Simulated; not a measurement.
# TiNi (Pm-3m): Grüneisen parameters

Does TiNi (Pm-3m) expand much on heating, by its phonons?

Program: an electronic-structure code. Level of theory: DFT PBEsol, scalar-relativistic, plane waves, PAW. Results are calculated unless marked as measured.

### Step 1. Set-up

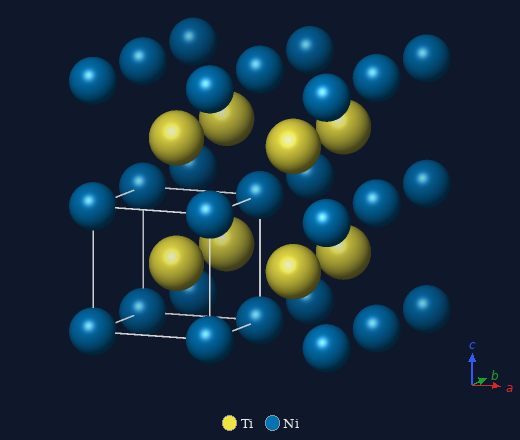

The starting structure, seen slightly off an axis (titanium yellow, nickel blue). 2×2×2 cells are drawn. Some periodic images of atoms are drawn too.

### Step 2. Phonons on a q mesh

The cell comes from relaxations at this level that are not shown. Stability and thermal properties need the whole zone. Linear response on a 4×4×4 q mesh gives force constants as far as a supercell of that size would.

Contents of input.yaml:

```yaml
crystal:
  lattice:
    - [2.9696097514, 0.0, 0.0]
    - [0.0, 2.9696097514, 0.0]
    - [0.0, 0.0, 2.9696097514]
  atoms:
    - { symbol: Ti, position: [0.5, 0.5, 0.5] }
    - { symbol: Ni, position: [0.0, 0.0, 0.0] }
kpoints:
  mp_grid: { grid: [12, 12, 12] }
hamiltonian:
  xc: pbesol
scf:
  occupations: { method: methfessel_paxton, width: 0.15 }
output:
  eigenvalues: true
phonons:
  method: dfpt
  qmesh: [4, 4, 4]
  temperatures: { t_max: 1000, t_step: 50 }
  qpath:
    path:
      - [[0.0, 0.0, 0.0], [0.0, 0.5, 0.0], [0.5, 0.5, 0.0], [0.0, 0.0, 0.0], [0.5, 0.5, 0.5], [0.0, 0.5, 0.0]]
      - [[0.5, 0.5, 0.5], [0.5, 0.5, 0.0]]
    npoints: 10
```

Started as:

```console
$ dft run input.yaml --threads 4 --pin off --max-ram 7168MiB --backend cpu --events-out ev --progress --plain --runs-dir out
```

Numbers of over 12 decimals in the logs are rounded to 6 here.

The log of the run:

```text
Engine: dft, aarch64-unknown-linux-gnu
Pseudopotentials: kind: paw
Pseudopotential: Ti, paw, valence charge 12, recommended cutoff 420 eV (normal), Ti.paw
Pseudopotential: Ni, paw, valence charge 18, recommended cutoff 420 eV (normal), Ni.paw
Functional definition: PBEsol
  exchange = pbesol_x
  correlation = pbesol_c
Crystal: 2 atoms, lattice volume = 26.188 Å³
Basis set: ecut = 420 eV, 485 PW (Γ), exchange–correlation on 40×40×40 points (8 copies of the dense FFT grid, shifted against one another)
Bands: 19, of which v1, the nominal top of the filled ones, is band 15 counted from 1 (14 counted from 0)
Symmetry: 48 space group operations
k-points: 84 of 1728
Non-local potential: Ti, projectors of the file, l = 0: 3, l = 1: 2, l = 2: 3, l = 3: 1
Non-local potential: Ni, projectors of the file, l = 0: 3, l = 1: 2, l = 2: 3, l = 3: 1
PAW form: soft (Blöchl's): semilocal exchange-correlation on the pseudo side does not see the compensation charge
PAW frozen core: Ti, regenerated for the run's functional, and the local potential with it (the file was generated under x = pbe(κ = 0.804, μ = 0.219515), c = pbe(β = 0.066725))
PAW frozen core: Ni, regenerated for the run's functional, and the local potential with it (the file was generated under x = pbe(κ = 0.804, μ = 0.219515), c = pbe(β = 0.066725))
PAW one-centre angular grid: Ti, 590 points (default); XC on 64 Gauss nodes
PAW one-centre angular grid: Ni, 590 points (default); XC on 64 Gauss nodes
Initial density: superposition of atomic densities (neutral atoms: chi_scale 0, normalization atom), corrected by the library's trained network
Initial wavefunctions: pseudopotential atomic-orbital guess
Functional: x = pbesol(κ = 0.804, μ = 0.123457), c = pbesol(β = 0.046)
SCF iter   1: F=—  HF=-8279.616040 eV  |F-HF|=—  |Δ(HF+E_count)|=         —  Δρ=2.95e-2  dr2=1.51e-1  ethr=1.77e-3  ⟨swp⟩=4.1  Hψ=5869  notcnv=0
preconditioner: auto → none  [metal: Δε(μ)=0.014 eV  Ē_g=4.147 eV  σ=0.150 eV  W_gap=0.08  n_scr=6 (ndim 8)  ℏωp=27.2 eV  f_vac=0.000  D(μ)=3.31/eV (n_scr^D=56)  sad-step TF]
SCF iter   2: F=—  HF=-8279.602520 eV  |F-HF|=—  |Δ(HF+E_count)|=   1.35e-2  S|Δr|=    0.00e0  Δρ=9.01e-3  dr2=1.67e-2  ethr=5.04e-4  ⟨swp⟩=2.0  Hψ=2534  notcnv=0
SCF iter   3: F=—  HF=-8279.600988 eV  |F-HF|=—  |Δ(HF+E_count)|=   1.53e-3  S|Δr|=    0.00e0  Δρ=1.82e-3  dr2=6.65e-4  ethr=5.56e-5  ⟨swp⟩=1.0  Hψ=1597  notcnv=0
SCF iter   4: F=—  HF=-8279.600934 eV  |F-HF|=—  |Δ(HF+E_count)|=   5.45e-5  S|Δr|=    0.00e0  Δρ=1.82e-4  dr2=2.55e-6  ethr=2.22e-6  ⟨swp⟩=1.6  Hψ=1806  notcnv=0
SCF iter   5: F=—  HF=-8279.600941 eV  |F-HF|=—  |Δ(HF+E_count)|=   7.66e-6  S|Δr|=    0.00e0  Δρ=2.77e-5  dr2=9.54e-8  ethr=8.49e-9  ⟨swp⟩=2.1  Hψ=2869  notcnv=0
SCF iter   6: F=—  HF=-8279.600941 eV  |F-HF|=—  |Δ(HF+E_count)|=   1.75e-8  S|Δr|=    0.00e0  Δρ=1.13e-5  dr2=2.10e-8  ethr=3.18e-10  ⟨swp⟩=2.0  Hψ=2849  notcnv=0
SCF iter   7: F=—  HF=-8279.600941 eV  |F-HF|=—  |Δ(HF+E_count)|=   4.04e-9  S|Δr|=    0.00e0  Δρ=7.52e-7  dr2=1.26e-10  ethr=7.01e-11  ⟨swp⟩=2.0  Hψ=2128  notcnv=0
SCF iter   8: F=-8279.600941 eV  HF=-8279.600941 eV  |F-HF|=1.82e-12  |Δ(HF+E_count)|=  7.28e-12  S|Δr|=    0.00e0  Δρ=9.71e-8  dr2=1.89e-12  ethr=1.00e-12  ⟨swp⟩=5.4  Hψ=7049  notcnv=0
SCF 1 converged in 8 iterations: F = -8279.600941 eV  dr2 = 1.89e-12
  greatest PAW one-centre occupation: 1.001 electrons in one spin orbital (limit 2), on the Ni atom at site 1 (counted from 0), in its partial waves of l = 1
Initial density: read from a saved state, or passed on in memory by an earlier SCF of this step, an earlier step, the calling program or the single point that the run made first
iter 1 solved again at ethr=1.20e-9 eV; its pass at ethr=3.10e-3 eV (dr2=3.61e-7 eV) is discarded
SCF iter   1: F=—  HF=-8279.600941 eV  |F-HF|=—  |Δ(HF+E_count)|=         —  Δρ=3.76e-7  dr2=3.14e-11  ethr=1.20e-9  ⟨swp⟩=4.1  Hψ=12170  notcnv=0
preconditioner: auto → none  [metal: Δε(μ)=0.011 eV  Ē_g=4.170 eV  σ=0.150 eV  W_gap=0.06  n_scr=6 (ndim 8)  ℏωp=27.2 eV  f_vac=0.000  D(μ)=3.47/eV (n_scr^D=56)]
SCF iter   2: F=—  HF=-8279.600941 eV  |F-HF|=—  |Δ(HF+E_count)|=   2.80e-8  S|Δr|=    0.00e0  Δρ=3.67e-7  dr2=2.69e-11  ethr=1.00e-12  ⟨swp⟩=2.5  Hψ=2735  notcnv=0
SCF iter   3: F=-8279.600941 eV  HF=-8279.600941 eV  |F-HF|=1.27e-11  |Δ(HF+E_count)|=    0.00e0  S|Δr|=    0.00e0  Δρ=2.12e-7  dr2=9.86e-12  ethr=1.00e-12  ⟨swp⟩=1.8  Hψ=3874  notcnv=0
SCF 2 converged in 3 iterations: F = -8279.600941 eV  dr2 = 9.86e-12
phonons: the bands overlap, so this run is a metal and interpolates without the dipole-dipole term. If the crystal is really an insulator or semiconductor, its LO-TO splitting is missing
NSCF: frozen V_eff on 84 k-points
NSCF: frozen V_eff on 196 k-points
DFPT response loops at q = (0, 0, 0) (fractional): preconditioner auto → Kerker (q_TF=auto, 2.791 Å⁻¹) (partly filled bands, converged f_vac=0.000); β = 1.00, the filter's whole step (`scf.mixing.beta` (0.50) is not read by the response loops under this deck's `scf.mixing.preconditioner`; to damp them name `kerker` or `kerker_dos`, under which they read `scf.mixing.beta`, and type it under 1.00, their step now; both keys bind the ground state too); Broyden in place of MSR1
NSCF: frozen V_eff on 1176 k-points
DFPT response loops at q = (0, 0, 0.25) (fractional): mixed as the last ones told, above
NSCF: frozen V_eff on 686 k-points
DFPT response loops at q = (0, 0, -0.5) (fractional): mixed as the last ones told, above
NSCF: frozen V_eff on 2016 k-points
DFPT response loops at q = (0, 0.25, 0.25) (fractional): mixed as the last ones told, above
NSCF: frozen V_eff on 1176 k-points
DFPT response loops at q = (0, 0.25, -0.5) (fractional): mixed as the last ones told, above
NSCF: frozen V_eff on 686 k-points
DFPT response loops at q = (0, -0.5, -0.5) (fractional): mixed as the last ones told, above
NSCF: frozen V_eff on 1872 k-points
DFPT response loops at q = (0.25, 0.25, 0.25) (fractional): mixed as the last ones told, above
NSCF: frozen V_eff on 2016 k-points
DFPT response loops at q = (0.25, 0.25, -0.5) (fractional): mixed as the last ones told, above
NSCF: frozen V_eff on 1176 k-points
DFPT response loops at q = (0.25, -0.5, -0.5) (fractional): mixed as the last ones told, above
NSCF: frozen V_eff on 392 k-points
DFPT response loops at q = (-0.5, -0.5, -0.5) (fractional): mixed as the last ones told, above
SCF converged after 8 iterations
Stability not checked: this state was not tested for a lower state beside it, because cold or Methfessel-Paxton smearing, or corrected tetrahedra, fill the levels in a way that the test cannot read (fill_not_monotonic; see scf.lower_state_search)
Free energy (F): -8279.600941 eV
Harris-Foulkes:  -8279.600941 eV  (|F-HF|=1.82e-12)
Internal energy: -8279.596574 eV  (E = F + TS)
E sigma→0 (E₀):  -8279.599850 eV
Entropy (-TS):   -0.004367 eV (-2.184 meV/atom)
Fermi energy:    16.723694 eV
--- Per-component energies (eV) ---
  E_band       = -437.681260
  E_kinetic    = 557.321316
  E_local      = -4530.926704  (includes V_loc(G=0)·N_el)
  E_nonlocal   = 642.820910
  E_hartree    = 1908.563986
  E_xc         = -182.564775
  E_vxc        = -232.674105  (∫ρ·V_xc dr)
  E_paw        = -2615.826451  (= ΣΔE_a)
  E_vpaw       = -691.351294  (= ΣTr[D̂ρ^β])
  E_aug_tail   = 0.000554  (compensation charges beyond the density's cutoff)
  E_ewald      = -4059.322083
  E_core_change = 0.336673  (= ΣΔE_core)
  E_smearing   = -0.004367  (= −TS)
  E_closure    = 0.000000  (closes the sum)
  Σ components = -8279.600941   (vs F -8279.600941, Δ=0.00e0)
--- Band table (eV; the first three rows and the last of 84) ---
  k-point 0: bands = [... 11 lower, 14.6610, 14.6610, 14.6610, 17.1747, 17.1747, 19.4041, 19.4041, 19.4041]
  k-point 1: bands = [... 11 lower, 14.6512, 14.6512, 14.6806, 17.1149, 17.1981, 19.2135, 19.2135, 19.3804]
  k-point 2: bands = [... 11 lower, 14.6261, 14.6261, 14.7353, 16.9412, 17.2369, 18.7561, 18.7561, 19.3144]
  k-point 83: bands = [... 11 lower, 14.4703, 14.4703, 14.4703, 15.4177, 15.4177, 19.9565, 19.9565, 22.9456]
--- Phonons (Γ-DFPT): 2 representative perturbations + reference (Σ response iterations 7) ---
  ASR residual: 9.372e-5 → 0.000e0 eV/Å²; symmetrization residual: 4.774e-6 eV/Å²
  ASR residual per site (eV/Å²): 3.13e-5 9.37e-5
  Γ frequencies (cm⁻¹): 0.00 0.00 0.00 214.90 214.90 214.90
--- Phonons (arbitrary-q DFPT): 10 irreducible q on the 4×4×4 mesh ---
  q = [0.0000, 0.0000, 0.0000] (star 1, of the zone-centre solve; hermiticity 2.13e-6, symmetrization 3.12e-12): 0.00 0.00 0.00 214.90 214.90 214.90
  q = [0.0000, 0.0000, 0.2500] (star 6, 4 solved perturbations in 1848 linear systems a pass and spin channel, the states on 588 of 1728 k-point pairs; hermiticity 2.35e-6, symmetrization 8.89e-13): 67.75 67.75 105.37 199.41 199.41 213.18
  q = [0.0000, 0.0000, -0.5000] (star 3, 4 solved perturbations in 1078 linear systems a pass and spin channel, the states on 343 of 1728 k-point pairs; hermiticity 1.13e-6, symmetrization 5.64e-7): 93.44 132.76 132.76 164.11 164.11 289.77
  q = [0.0000, 0.2500, 0.2500] (star 12, 4 solved perturbations in 3108 linear systems a pass and spin channel, the states on 1008 of 1728 k-point pairs; hermiticity 1.11e-6, symmetrization 5.74e-13): -31.94 80.80 94.02 181.02 212.84 221.05
  q = [0.0000, 0.2500, -0.5000] (star 12, 6 solved perturbations on 588 of 1728 k-point pairs; hermiticity 7.80e-7, symmetrization 2.60e-7): -55.82 59.13 124.57 156.52 220.98 281.63
  q = [0.0000, -0.5000, -0.5000] (star 3, 4 solved perturbations in 1078 linear systems a pass and spin channel, the states on 343 of 1728 k-point pairs; hermiticity 9.81e-8, symmetrization 8.17e-12): -93.07 -93.07 110.27 151.28 268.69 268.69
  q = [0.2500, 0.2500, 0.2500] (star 8, 2 solved perturbations on 936 of 1728 k-point pairs; hermiticity 1.46e-6, symmetrization 1.75e-12): -59.82 53.41 53.41 211.52 211.52 217.50
  q = [0.2500, 0.2500, -0.5000] (star 12, 4 solved perturbations in 3108 linear systems a pass and spin channel, the states on 1008 of 1728 k-point pairs; hermiticity 8.10e-7, symmetrization 9.60e-8): -76.85 50.85 106.09 193.59 210.45 273.56
  q = [0.2500, -0.5000, -0.5000] (star 6, 4 solved perturbations in 1848 linear systems a pass and spin channel, the states on 588 of 1728 k-point pairs; hermiticity 1.11e-6, symmetrization 6.08e-8): -39.37 -39.37 94.89 182.80 266.81 266.81
  q = [-0.5000, -0.5000, -0.5000] (star 1, 2 solved perturbations on 196 of 1728 k-point pairs; hermiticity 3.77e-9, symmetrization 1.89e-9): 54.19 54.19 54.19 262.31 262.31 262.31
  sum rule: each row above includes the acoustic sum rule's correction from the zone centre's row sums; it moved no ω² by more than (0.66 cm⁻¹)²
  mesh force constants: q→R imaginary residual 2.25e-18; ASR residual 9.372e-5 → 0.000e0 eV/Å²; symmetrization residual 5.329e-15 eV/Å²
  interpolated dispersion: 62 rows × 6 modes
  density of states and harmonic sums: on the 24×24×24 q-mesh, interpolated from the force constants of a 4×4×4 supercell (no non-analytic term)
  largest difference from the sums on the solved wave vectors: F 2.64e-2 eV, S 2.86e-5 and C_V 3.86e-6 eV/K
  zero-point energy: 0.050545 eV/cell   skipped modes (ω ≤ 0): 438, of them read as no rigid motion or as one in doubt: 435 (9.897e-1 modes/cell left out, lowest -93.07 cm⁻¹)   left out of the sums: 1.65e-1 of the cell's modes: C_V's classical limit lies that fraction below 3 k_B per atom; for a crystal, a wire or a layer, F and S can be off by more, and a phonons.interpolated_qmesh denser along its periods is the remedy for the sampling
```

Wall time 3.5 min (4 threads of Arm Neoverse V2, shared host); peak memory 1.6 GiB; 13 min of CPU time.

Reading the cycles: dr2 is the Hartree energy of the density residual (eV), the measure of convergence; HF is the Harris–Foulkes estimate of the energy, which meets the free energy F at convergence.

This run has no spin polarisation, although Ni can carry a moment.

This step gave:

```yaml
volume_per_atom: 13.09 Å³
gap_on_the_k_mesh: 0 eV
sum_rule_residual_before_enforcement: 9.37e-5 eV/Å²
lowest_frequency_on_the_path: -93.07 cm⁻¹
point_group: m-3m
highest_frequency_on_the_path_or_at_a_solved_wavevector: 289.8 cm⁻¹
highest_optical_mode_at_the_zone_centre_no_lo_to_term: 214.9 cm⁻¹
lowest_optical_zone_centre_mode: 214.9 cm⁻¹
lowest_mode_on_the_q_mesh_acoustic_modes_at_gamma_apart: -93.07 cm⁻¹
```

Frequencies (cm⁻¹) solved at each irreducible wavevector; negative means imaginary. Frequencies by wavevector, by row:

```
q in reciprocal lattice units  star  mode 1  mode 2  mode 3  mode 4  mode 5  mode 6
                        0 0 0     1       0       0       0   214.9   214.9   214.9
                     0 0 0.25     6    67.8    67.8   105.4   199.4   199.4   213.2
                     0 0 -0.5     3    93.4   132.8   132.8   164.1   164.1   289.8
                  0 0.25 0.25    12   -31.9    80.8      94     181   212.8   221.1
                  0 0.25 -0.5    12   -55.8    59.1   124.6   156.5     221   281.6
                  0 -0.5 -0.5     3   -93.1   -93.1   110.3   151.3   268.7   268.7
               0.25 0.25 0.25     8   -59.8    53.4    53.4   211.5   211.5   217.5
               0.25 0.25 -0.5    12   -76.8    50.9   106.1   193.6   210.4   273.6
               0.25 -0.5 -0.5     6   -39.4   -39.4    94.9   182.8   266.8   266.8
               -0.5 -0.5 -0.5     1    54.2    54.2    54.2   262.3   262.3   262.3
```

Symmetry leaves 10 wavevectors to solve. The lowest mode among them, the acoustic zeros apart, lies at q = (0, -0.5, -0.5) and is imaginary, 93.1i cm⁻¹, so the energy falls along it.

### Step 3. Relaxing at another volume, volume ratio 0.97

The volume is scaled by 0.97 and held; symmetry leaves nothing to relax, so this is a single point. The modes can then be followed against volume.

input.yaml, the sections that differ from step 2:

```yaml
crystal:
  lattice:
    - [2.9396116423, 0.0, 0.0]
    - [0.0, 2.9396116423, 0.0]
    - [0.0, 0.0, 2.9396116423]
  atoms:
    - { symbol: Ti, position: [0.5, 0.5, 0.5] }
    - { symbol: Ni, position: [0.0, 0.0, 0.0] }
output:
  forces: true
  stress: true
  eigenvalues: true
# kpoints, hamiltonian, scf: as in step 2
# phonons: removed
```

The log of the run:

```text
[...]
Crystal: 2 atoms, lattice volume = 25.402 Å³
Basis set: ecut = 420 eV, 485 PW (Γ), exchange–correlation on 40×40×40 points (8 copies of the dense FFT grid, shifted against one another)
Bands: 19, of which v1, the nominal top of the filled ones, is band 15 counted from 1 (14 counted from 0)
Symmetry: 48 space group operations
[...]
k-points: 84 of 1728
[...]
--- Band table (eV; the first three rows and the last of 84) ---
  k-point 0: bands = [... 11 lower, 15.2013, 15.2013, 15.2013, 17.8108, 17.8108, 20.1364, 20.1364, 20.1364]
  k-point 1: bands = [... 11 lower, 15.1912, 15.1912, 15.2217, 17.7477, 17.8359, 19.9358, 19.9358, 20.1113]
  k-point 2: bands = [... 11 lower, 15.1656, 15.1656, 15.2787, 17.5644, 17.8790, 19.4555, 19.4555, 20.0418]
  k-point 83: bands = [... 11 lower, 14.9918, 14.9918, 14.9918, 15.9920, 15.9920, 20.7132, 20.7132, 23.7847]
[key lines of the parts left out:]
SCF converged after 6 iterations
Free energy (F): -8279.587375 eV
Fermi energy:    17.347258 eV
P = ⅓ Tr σ = 5.6887 GPa (56.887 kbar)
```

The job ended after 0.71 s (4 threads; peak memory 0.33 GiB).

Numbers from this step:

* pressure: 5.689 GPa
* volume per atom: 12.70 Å³

The run ends at a pressure of 5.69 GPa.

### Step 4. Phonons at the other volume, volume ratio 0.97

The phonons are repeated at this volume on the same k and q meshes.

input.yaml, the sections that differ from step 3:

```yaml
output:
  eigenvalues: true
phonons:
  method: dfpt
  qmesh: [4, 4, 4]
  temperatures: { t_max: 1000, t_step: 50 }
  qpath:
    path:
      - [[0.0, 0.0, 0.0], [0.0, 0.5, 0.0], [0.5, 0.5, 0.0], [0.0, 0.0, 0.0], [0.5, 0.5, 0.5], [0.0, 0.5, 0.0]]
      - [[0.5, 0.5, 0.5], [0.5, 0.5, 0.0]]
    npoints: 10
# crystal, kpoints, hamiltonian, scf: as in step 3
```

The log of the run:

```text
[...]
Crystal: 2 atoms, lattice volume = 25.402 Å³
Basis set: ecut = 420 eV, 485 PW (Γ), exchange–correlation on 40×40×40 points (8 copies of the dense FFT grid, shifted against one another)
Bands: 19, of which v1, the nominal top of the filled ones, is band 15 counted from 1 (14 counted from 0)
Symmetry: 48 space group operations
k-points: 84 of 1728
[...]
SCF iter   1: F=—  HF=-8279.602877 eV  |F-HF|=—  |Δ(HF+E_count)|=         —  Δρ=3.02e-2  dr2=1.52e-1  ethr=1.77e-3  ⟨swp⟩=4.1  Hψ=5868  notcnv=0
[...]
SCF iter   8: F=-8279.587375 eV  HF=-8279.587375 eV  |F-HF|=1.82e-12  |Δ(HF+E_count)|=  3.27e-11  S|Δr|=    0.00e0  Δρ=1.12e-7  dr2=2.59e-12  ethr=1.00e-12  ⟨swp⟩=5.6  Hψ=7250  notcnv=0
SCF 1 converged in 8 iterations: F = -8279.587375 eV  dr2 = 2.59e-12
[...]
SCF iter   4: F=-8279.587375 eV  HF=-8279.587375 eV  |F-HF|=5.46e-12  |Δ(HF+E_count)|=    0.00e0  S|Δr|=    0.00e0  Δρ=1.32e-7  dr2=3.64e-12  ethr=1.00e-12  ⟨swp⟩=2.0  Hψ=3097  notcnv=0
SCF 2 converged in 4 iterations: F = -8279.587375 eV  dr2 = 3.64e-12
[...]
NSCF: frozen V_eff on 84 k-points
[...]
SCF converged after 8 iterations
[...]
Free energy (F): -8279.587375 eV
[...]
Internal energy: -8279.583605 eV  (E = F + TS)
E sigma→0 (E₀):  -8279.586433 eV
Entropy (-TS):   -0.003770 eV (-1.885 meV/atom)
Fermi energy:    17.347157 eV
[...]
--- Band table (eV; the first three rows and the last of 84) ---
  k-point 0: bands = [... 11 lower, 15.2012, 15.2012, 15.2012, 17.8107, 17.8107, 20.1362, 20.1362, 20.1362]
  k-point 1: bands = [... 11 lower, 15.1911, 15.1911, 15.2216, 17.7476, 17.8357, 19.9356, 19.9356, 20.1112]
  k-point 2: bands = [... 11 lower, 15.1654, 15.1654, 15.2786, 17.5643, 17.8789, 19.4554, 19.4554, 20.0416]
  k-point 83: bands = [... 11 lower, 14.9918, 14.9918, 14.9918, 15.9918, 15.9918, 20.7131, 20.7131, 23.7847]
[...]
ASR residual: 8.801e-5 → 0.000e0 eV/Å²; symmetrization residual: 2.048e-6 eV/Å²
  ASR residual per site (eV/Å²): 1.47e-5 8.80e-5
  Γ frequencies (cm⁻¹): 0.00 0.00 0.00 230.54 230.54 230.54
--- Phonons (arbitrary-q DFPT): 10 irreducible q on the 4×4×4 mesh ---
[...]
interpolated dispersion: 62 rows × 6 modes
[...]
```

The job ended after 3.5 min (4 threads; peak memory 1.6 GiB; 13 min of CPU time).

This step gave:

| Quantity | Value |
| --- | --- |
| sum-rule residual before enforcement | 8.80e-5 eV/Å² |
| lowest frequency on the path | -92.64 cm⁻¹ |
| highest frequency on the path or at a solved wavevector | 303.8 cm⁻¹ |
| highest optical mode at the zone centre (no LO-TO term) | 230.5 cm⁻¹ |
| lowest optical zone-centre mode | 230.5 cm⁻¹ |
| lowest mode on the q mesh (acoustic modes at Γ apart) | -92.64 cm⁻¹ |

Frequencies (cm⁻¹) solved at each irreducible wavevector; negative means imaginary. Frequencies by wavevector, by row:

```
q in reciprocal lattice units  star  mode 1  mode 2  mode 3  mode 4  mode 5  mode 6
                        0 0 0     1       0       0       0   230.5   230.5   230.5
                     0 0 0.25     6    71.8    71.8   113.8   213.3   213.3   227.4
                     0 0 -0.5     3   105.6   143.1   143.1     173     173   303.8
                  0 0.25 0.25    12   -34.6      92   100.2     194   224.8   238.7
                  0 0.25 -0.5    12   -54.4    67.9   135.7     166   236.8   297.7
                  0 -0.5 -0.5     3   -92.6   -92.6   122.6   161.4   286.5   286.5
               0.25 0.25 0.25     8   -60.1    59.4    59.4   226.9   226.9   231.2
               0.25 0.25 -0.5    12   -74.1    61.8   119.7   204.5   226.6   289.4
               0.25 -0.5 -0.5     6     3.4     3.4   109.4   194.1   282.9   282.9
               -0.5 -0.5 -0.5     1    75.4    75.4    75.4   275.7   275.7   275.7
```

The highest optical mode at the zone centre (no LO-TO term) is 230.5 cm⁻¹, +15.6 cm⁻¹ against the base run.

[end of part 1 of 2]

[Logs are printed without paths, hosts, clocks, repeated set-up lines and the standing remarks that a program may print on its own settings, such as how far it seeks lower states.]

[Hosts, paths, dates, database ids (printed as entryN), source tags and the programs' standing remarks are cut or masked in the printed files.]
